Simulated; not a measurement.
Consider TaRu.

Input file:

```
crystal:
  lattice:
    - [3.187, 0.0, 0.0]
    - [0.0, 3.187, 0.0]
    - [0.0, 0.0, 3.187]
  atoms:
    - { symbol: Ta, position: [0.5, 0.5, 0.5] }
    - { symbol: Ru, position: [0.0, 0.0, 0.0] }
kpoints:
  mp_grid: { grid: [12, 12, 12] }
scf:
  occupations: { method: fermi_dirac, width: 0.1 }
hamiltonian:
  xc: pbesol
  pseudopotentials: { kind: paw }
relax:
  f_tol: 0.002
  max_steps: 80
  cell: {}
output:
  forces: true
  stress: true
  write_density: true
  write_potential: true
  elf: true
  volumetric_format: npy
```

Launched as:

```sh
dft run input.yaml --threads 1 --pin off --max-ram 3072MiB --backend cpu --events-out ev --progress --plain --runs-dir out
```

Below, planes, directions and counts refer to the conventional cell (a = 3.14 Å, b = 3.14 Å, c = 3.14 Å, α = 90.00°, β = 90.00°, γ = 90.00°).

The fields are those of the run's last geometry, not of the input's.

Space group Pm-3m; computed without spin polarisation.

All numbers below come from an electronic-structure code, DFT, PBEsol, PAW with the program's default frozen-core files, scalar-relativistic; relaxation of cell and atoms.

Question: What can the converged valence pseudo-density and electron localisation function tell about the bonding?

Answer: Ta–Ru (2.72 Å): ρ is about 0.37 e/Å³ halfway; the ELF is about 0.30 at the midpoint (no shared electron pair shows on this line).

Question: Metal or insulator at this level of theory?

Answer: It is metallic or semimetallic at this level of theory: no gap opens.

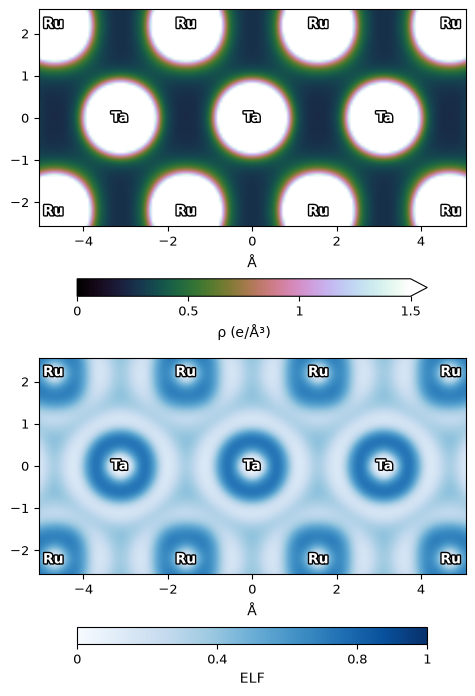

Computed valence pseudo-density and electron localisation function on the (011̄) plane of the conventional cell, in this order. 

Core electrons are frozen (PAW), and the valence fields are smoothed inside the atomic spheres.

Run time: a run of the PBEsol relaxation behind this (2 atoms in its input) needed 16 s of wall time on one thread of Intel Xeon Platinum 8488C (Sapphire Rapids), with a peak memory of 0.42 GiB. The host was shared, and the program was a development build.
